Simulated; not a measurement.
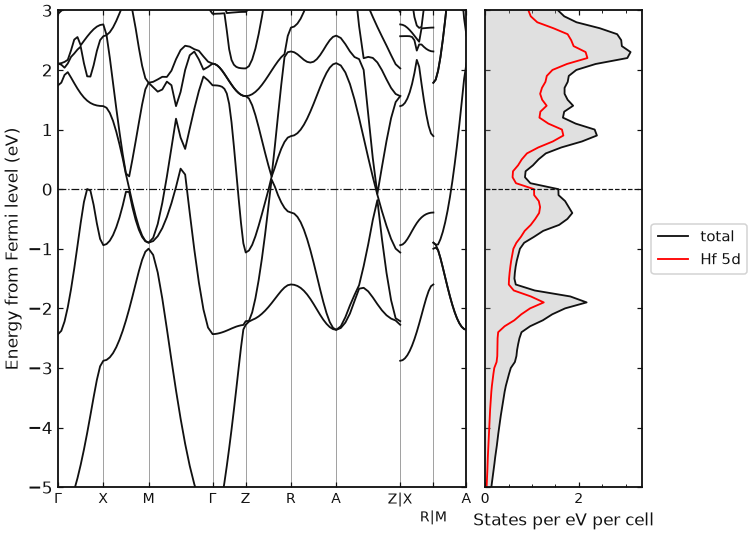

Band structure and density of states. Energies are counted from the Fermi level. The partial curves are projected on Löwdin-orthogonalised atomic shells.

System: HfMgO, space group P4/mmm, 3 atoms in the cell.

Space group P4/mmm (No. 123). a = 3.196 Å, b = 3.196 Å, c = 4.365 Å, α = 90.00°, β = 90.00°, γ = 90.00°
```tsv
atom	site	symmetry	x	y	z
Mg	1d	4/mmm	0.5000	0.5000	0.5000
Hf	1a	4/mmm	0.0000	0.0000	0.0000
O	1c	4/mmm	0.5000	0.5000	0.0000
```

Level of theory: DFT PBE, scalar-relativistic, plane waves, PAW, no spin polarisation, 14×14×10 k mesh, Gaussian smearing of 0.1 eV.

### Is there a gap at the Fermi level?

A metal: bands cross the Fermi level along this path.

### What carries the states at the Fermi level?

By projected weight, the states within 0.3 eV of the Fermi level are Hf 5d (75 %).

### Which levels at Z lie nearest to the Fermi level?

At Z the nearest levels lie 1.06 eV below and 1.56 eV above the Fermi level.

The structure is an invented one, so it need not be a known or stable phase. Spin-orbit coupling is left out, which matters for Hf.

Timing: the PBE single point behind this (3 atoms in its input) took 90 s of wall time on one thread of Intel Xeon Platinum 8259CL (Skylake/Cascade Lake), with a peak memory of 0.56 GiB. The host was shared with other jobs. The program was a development build.
